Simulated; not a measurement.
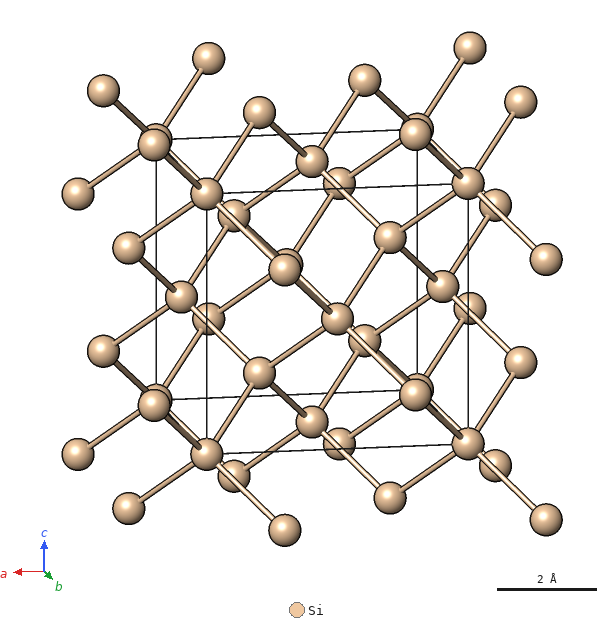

Ball-and-stick drawing of the structure, looking from a general direction. The lines enclose the conventional unit cell; boundary atoms appear with their images. Neighbours across the faces are drawn wherever a bond reaches them.

The element is silicon. It is face-centred cubic, space group Fd-3m (No. 227). Type of structure: diamond. The cell holds eight atoms. Each Si has four Si in a tetrahedral arrangement at about 2.3 Å. The bonds build a three-dimensional framework.

The structure comes from a structure based on an entry of the Materials Project. The geometry is the end of a relaxation with DFT LDA, scalar-relativistic, plane waves, PAW.

Time and hardware: a run of the LDA cell relaxation behind this needed 0.43 s of wall time on 8 threads of AMD EPYC 9R45 (Zen 5). Shared host; development build.
